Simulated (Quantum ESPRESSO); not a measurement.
# Monolayer T-MgI2: surface electronic structure, part 5 of 6

Aim: the bands that angle-resolved photoemission would see on monolayer T-MgI2, and the vacuum level.

Quantum ESPRESSO 7.5; DFT, PBEsol, plane waves, ultrasoft GBRV pseudopotentials, scalar-relativistic (the session's first sound run).

So far, gap on the k-mesh (eV): step 3 (relaxation) 3.64.

## (7) With spin–orbit coupling: self-consistent run

This step: DFT, PBEsol, plane waves, norm-conserving PseudoDojo pseudopotentials, with spin-orbit coupling (Quantum ESPRESSO 7.5).

Spin–orbit coupling splits and shifts levels of heavy atoms, so the bands are solved again with spinors.

Input file scf.in:

```
&control
  calculation = 'scf'
  prefix = 'pes'
  outdir = './tmp'
  pseudo_dir = './pp'
  tprnfor = .true.
/
&system
  ibrav = 0
  nat = 3
  ntyp = 2
  ecutwfc = 84.0
  ecutrho = 336.0
  occupations = 'smearing'
  nbnd = 40
  smearing = 'fd'
  degauss = 0.00147
  noncolin = .true.
  lspinorb = .true.
/
&electrons
  conv_thr = 1.8e-08
  mixing_beta = 0.3
  electron_maxstep = 120
  mixing_mode = 'local-TF'
/
ATOMIC_SPECIES
I 126.9045 I.upf
Mg 24.3050 Mg.upf
CELL_PARAMETERS angstrom
 4.139999900 0.000000000 0.000000000
 -2.069999950 3.585343410 0.000000000
 0.000000000 0.000000000 18.439998380
ATOMIC_POSITIONS crystal
I 0.333333330 0.666666670 0.589731250
Mg 0.000000000 0.000000000 0.500000000
I 0.666666670 0.333333330 0.410268750
K_POINTS automatic
6 6 1 0 0 0
```

Launch:

```
OMP_NUM_THREADS=1 mpirun -n 4 pw.x -nk 4 -in scf.in > scf.out
```

Log:

```text
[banner, memory and clock lines left out]
Program PWSCF v.7.5 starts

          URL

     Message from routine setup:
     using ibrav=0 with symmetry is DISCOURAGED, use correct ibrav instead

     G-vector sticks info

     bravais-lattice index     =            0
     lattice parameter (alat)  =       7.8235  a.u.
     unit-cell volume          =    1847.0922 (a.u.)^3
     number of atoms/cell      =            3
     number of atomic types    =            2
     number of electrons       =        24.00
     number of Kohn-Sham states=           40
     kinetic-energy cutoff     =      84.0000  Ry
     charge density cutoff     =     336.0000  Ry
     scf convergence threshold =      1.8E-08
     mixing beta               =       0.3000
     number of iterations used =            8  local-TF  mixing
     Exchange-correlation= PBESOL
                           (   1   4  10   8   0   0   0)
     Non magnetic calculation with spin-orbit

     celldm(1)=   7.823466  celldm(2)=   0.000000  celldm(3)=   0.000000
     celldm(4)=   0.000000  celldm(5)=   0.000000  celldm(6)=   0.000000

     crystal axes: (cart. coord. in units of alat)
               a(1) = (   1.000000   0.000000   0.000000 )
               a(2) = (  -0.500000   0.866025   0.000000 )
               a(3) = (   0.000000   0.000000   4.454106 )

     reciprocal axes: (cart. coord. in units 2 pi/alat)
               b(1) = (  1.000000  0.577351 -0.000000 )
               b(2) = (  0.000000  1.154701  0.000000 )
               b(3) = (  0.000000 -0.000000  0.224512 )

     PseudoPot. # 1 for I  read from file:
     ./pp/I.upf
     Pseudo is Norm-conserving + core correction, Zval =  7.0
     Generated using ONCVPSP code by D. R. Hamann
     Using radial grid of 1210 points, 10 beta functions with:
                l(1) =   0
                l(2) =   0
                l(3) =   1
                l(4) =   1
                l(5) =   1
                l(6) =   1
                l(7) =   2
                l(8) =   2
                l(9) =   2
               l(10) =   2

     PseudoPot. # 2 for Mg read from file:
     ./pp/Mg.upf
     Pseudo is Norm-conserving, Zval = 10.0
     Generated using ONCVPSP code by D. R. Hamann
     Using radial grid of 1510 points,  6 beta functions with:
                l(1) =   0
                l(2) =   0
                l(3) =   1
                l(4) =   1
                l(5) =   1
                l(6) =   1

     atomic species   valence    mass     pseudopotential
     I                 7.00   126.90450     I ( 1.00)
     Mg               10.00    24.30500     Mg( 1.00)

     12 Sym. Ops., with inversion, found

   Cartesian axes

     site n.     atom                  positions (alat units)
         1        I      tau(   1) = (  -0.0000000   0.5773500   2.6267255  )
         2        Mg     tau(   2) = (   0.0000000   0.0000000   2.2270530  )
         3        I      tau(   3) = (   0.5000000   0.2886750   1.8273805  )

     number of k points=     7  Fermi-Dirac smearing, width (Ry)=  0.0015
                       cart. coord. in units 2pi/alat
        k(    1) = (   0.0000000   0.0000000   0.0000000), wk =   0.0277778
        k(    2) = (   0.0000000   0.1924502   0.0000000), wk =   0.1666667
        k(    3) = (   0.0000000   0.3849004   0.0000000), wk =   0.1666667
        k(    4) = (   0.0000000  -0.5773505   0.0000000), wk =   0.0833333
        k(    5) = (   0.1666667   0.2886753   0.0000000), wk =   0.1666667
        k(    6) = (   0.1666667   0.4811254   0.0000000), wk =   0.3333333
        k(    7) = (   0.3333333   0.5773505   0.0000000), wk =   0.0555556

     Dense  grid:   192251 G-vectors     FFT dimensions: (  45,  45, 216)

     Initial potential from superposition of free atoms

     starting charge      23.9991, renormalised to      24.0000

     negative rho (up, down):  2.120E-05 0.000E+00
     Starting wfcs are   26 randomized atomic wfcs +   14 random wfcs

     per-process dynamical memory:   280.9 Mb

     Self-consistent Calculation

     iteration #  1     ecut=    84.00 Ry     beta= 0.30
     Davidson diagonalization with overlap
     ethr =  1.00E-02,  avg # of iterations =  8.7

     Threshold (ethr) on eigenvalues was too large:
     Diagonalizing with lowered threshold

     Davidson diagonalization with overlap
     ethr =  1.38E-04,  avg # of iterations =  7.0

     total energy              =    -170.68342253 Ry
     estimated scf accuracy    <       0.03297440 Ry

     iteration #  2     ecut=    84.00 Ry     beta= 0.30
     Davidson diagonalization with overlap
     ethr =  1.37E-04,  avg # of iterations =  1.0

     total energy              =    -170.67452944 Ry
     estimated scf accuracy    <       0.02172261 Ry

     iteration #  3     ecut=    84.00 Ry     beta= 0.30
     Davidson diagonalization with overlap
     ethr =  9.05E-05,  avg # of iterations =  2.4

     total energy              =    -170.67635488 Ry
     estimated scf accuracy    <       0.00119079 Ry

     iteration #  4     ecut=    84.00 Ry     beta= 0.30
     Davidson diagonalization with overlap
     ethr =  4.96E-06,  avg # of iterations =  7.6

     total energy              =    -170.67645899 Ry
     estimated scf accuracy    <       0.00011205 Ry

     iteration #  5     ecut=    84.00 Ry     beta= 0.30
     Davidson diagonalization with overlap
     ethr =  4.67E-07,  avg # of iterations =  2.0

     total energy              =    -170.67648440 Ry
     estimated scf accuracy    <       0.00001420 Ry

     iteration #  6     ecut=    84.00 Ry     beta= 0.30
     Davidson diagonalization with overlap
     ethr =  5.92E-08,  avg # of iterations =  4.7

     total energy              =    -170.67648672 Ry
     estimated scf accuracy    <       0.00000149 Ry

     iteration #  7     ecut=    84.00 Ry     beta= 0.30
     Davidson diagonalization with overlap
     ethr =  6.20E-09,  avg # of iterations =  1.0

     total energy              =    -170.67649172 Ry
     estimated scf accuracy    <       0.00000108 Ry

     iteration #  8     ecut=    84.00 Ry     beta= 0.30
     Davidson diagonalization with overlap
     ethr =  4.51E-09,  avg # of iterations =  5.1

     total energy              =    -170.67649236 Ry
     estimated scf accuracy    <       0.00000026 Ry

     iteration #  9     ecut=    84.00 Ry     beta= 0.30
     Davidson diagonalization with overlap
     ethr =  1.10E-09,  avg # of iterations =  2.0

     negative rho (up, down):  4.979E-05 0.000E+00

     total energy              =    -170.67649291 Ry
     estimated scf accuracy    <       0.00000015 Ry

     iteration # 10     ecut=    84.00 Ry     beta= 0.30
     Davidson diagonalization with overlap
     ethr =  6.19E-10,  avg # of iterations =  2.0

     negative rho (up, down):  4.187E-05 0.000E+00

     total energy              =    -170.67649286 Ry
     estimated scf accuracy    <       0.00000003 Ry

     iteration # 11     ecut=    84.00 Ry     beta= 0.30
     Davidson diagonalization with overlap
     ethr =  1.12E-10,  avg # of iterations =  1.4

     End of self-consistent calculation

          k = 0.0000 0.0000 0.0000 ( 24113 PWs)   bands (ev):

   -77.5931 -77.5931 -44.7236 -44.7236 -44.4355 -44.4355 -44.4355 -44.4355
   -14.7801 -14.7801 -14.2181 -14.2181  -5.9659  -5.9659  -3.9054  -3.9054
    -3.4808  -3.4808  -2.8610  -2.8610  -2.7821  -2.7821  -2.4742  -2.4742
     1.2518   1.2518   1.9915   1.9915   3.2076   3.2076   3.3263   3.3263
     3.8842   3.8842   3.9050   3.9050   4.1675   4.1675   5.2738   5.2840

          k = 0.0000 0.1925 0.0000 ( 24074 PWs)   bands (ev):

   -77.5931 -77.5931 -44.7236 -44.7236 -44.4357 -44.4357 -44.4355 -44.4355
   -14.6402 -14.6402 -14.1347 -14.1347  -5.8695  -5.8695  -4.4254  -4.4254
    -3.9153  -3.9153  -3.3794  -3.3794  -3.1577  -3.1577  -2.7442  -2.7442
     1.9272   1.9272   2.6174   2.6174   3.3157   3.3157   3.3748   3.3749
     3.9172   3.9173   4.3640   4.3640   4.4022   4.4022   4.9025   4.9026

          k = 0.0000 0.3849 0.0000 ( 24004 PWs)   bands (ev):

   -77.5931 -77.5931 -44.7238 -44.7238 -44.4361 -44.4361 -44.4355 -44.4355
   -14.3110 -14.3110 -13.9760 -13.9760  -6.0576  -6.0576  -5.5285  -5.5285
    -4.4474  -4.4474  -3.8186  -3.8186  -3.5314  -3.5314  -2.9503  -2.9503
     1.2542   1.2542   2.6163   2.6163   3.1632   3.1632   4.1346   4.1346
     4.2748   4.2748   4.7072   4.7072   5.0766   5.0766   5.4240   5.4241

          k = 0.0000-0.5774 0.0000 ( 23988 PWs)   bands (ev):

   -77.5931 -77.5931 -44.7239 -44.7239 -44.4363 -44.4363 -44.4355 -44.4355
[...]
k = 0.1667 0.2887 0.0000 ( 24031 PWs)   bands (ev):

[...]
k = 0.1667 0.4811 0.0000 ( 23978 PWs)   bands (ev):

[...]
-4.7183  -4.7183  -4.2926  -4.2926  -3.7440  -3.7440  -3.2495  -3.2495
     1.5192   1.5192   3.2251   3.2251   3.5905   3.5905   3.8698   3.8698
     4.4006   4.4006   5.1777   5.1777   5.7990   5.7990   6.0064   6.0065

          k = 0.3333 0.5774 0.0000 ( 23988 PWs)   bands (ev):

   -77.5931 -77.5931 -44.7240 -44.7240 -44.4363 -44.4363 -44.4356 -44.4356
   -13.9414 -13.9414 -13.9414 -13.9414  -6.1457  -6.1457  -5.6425  -5.6425
    -5.2129  -5.2129  -4.7946  -4.7946  -3.6327  -3.6327  -3.4789  -3.4789
     1.6730   1.6730   3.6251   3.6251   3.6721   3.6721   5.1238   5.1238
     5.3442   5.3442   5.4932   5.4932   5.6323   5.6324   5.8321   5.8321

     the Fermi energy is    -1.5588 ev

!    total energy              =    -170.67649267 Ry
     estimated scf accuracy    <          8.2E-09 Ry
     smearing contrib. (-TS)   =       0.00000000 Ry
     internal energy E=F+TS    =    -170.67649267 Ry

     The total energy is F=E-TS. E is the sum of the following terms:
     one-electron contribution =    -533.35987472 Ry
     hartree contribution      =     263.73313291 Ry
     xc contribution           =     -31.48118077 Ry
     ewald contribution        =     130.43142991 Ry

     convergence has been achieved in  11 iterations

     Forces acting on atoms (cartesian axes, Ry/au):

     atom    1 type  1   force =     0.00000000   -0.00000000    0.00285220
     atom    2 type  2   force =     0.00000000    0.00000000    0.00000000
     atom    3 type  1   force =     0.00000000    0.00000000   -0.00285220

     Total force =     0.004034     Total SCF correction =     0.000151

     XML data file, charge density, pseudopotentials, collected wavefunctions

                                        0.00s GPU  (     106 calls)
```

The job ended after 87 s (4 MPI ranks of Arm Neoverse V2, shared host; 5.8 min of CPU time).

This step gave:

| Quantity | Value |
| --- | --- |
| free energy | -2322.1720 eV |
| Fermi energy | -1.559 eV |
| gap on the k-mesh | 3.285 eV |

## (8) With spin–orbit coupling: planar potential

pp.x writes the bare plus Hartree potential and average.x takes its planar mean, whose flat part in the vacuum is the vacuum level.

Input file pp.in:

```
&inputpp
  prefix = 'pes'
  outdir = './tmp'
  filplot = 'v.dat'
  plot_num = 11
/
```

Input file average.in:

```
1
v.dat
1.0
400
3
3.779
```

Launch:

```
OMP_NUM_THREADS=1 pp.x -in pp.in > pp.out
OMP_NUM_THREADS=1 average.x < average.in > average.out
```

Log:

```text
[banner, memory and clock lines left out]
Program POST-PROC v.7.5 starts

          URL

     ./tmp/pes.save/

     IMPORTANT: XC functional enforced from input :
     Exchange-correlation= PBESOL
                           (   1   4  10   8   0   0   0)
     Any further DFT definition will be discarded
     Please, verify this is what you really want

     G-vector sticks info

     Calling punch_plot, plot_num =  11
     Writing data to file  v.dat
     Message from routine chdens:
     namelist plot not found or invalid, exiting
```

Wall time 1.6 s (1 MPI rank).

This step gave:

- ionisation potential, upper face: 6.046 eV
- upper vacuum level less the lowest empty level (Kohn–Sham affinity): 2.761 eV
- ionisation potential, lower face: 6.046 eV

From the valence-band maximum. The planar mean, electrostatic potential by z:

```csv
z (Å),"planar mean, electrostatic potential (eV)"
0,6.05
2,6.05
4,6.04
6,5.54
8,-5.57
10,-1.16
12,4.15
14,6.04
16,6.05
18,6.05
```

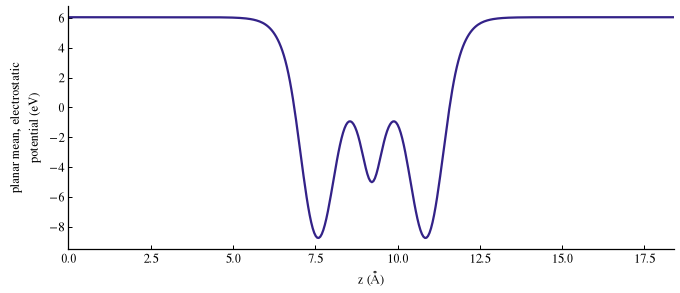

Planar mean, electrostatic potential, plotted against z.

(Continued in part 6 of 6.)

[Logs are printed without paths, hosts, clocks, repeated set-up lines and the standing remarks that a program may print on its own settings, such as how far it seeks lower states.]

[Hosts, paths, dates, database ids (printed as entryN), source tags and the programs' standing remarks are cut or masked in the printed files.]

[Maps of the electrostatic potential energy from the unnamed code leave out the sawtooth potential of an applied field or a dipole correction, so their vacuum need not be flat; work functions include it.]
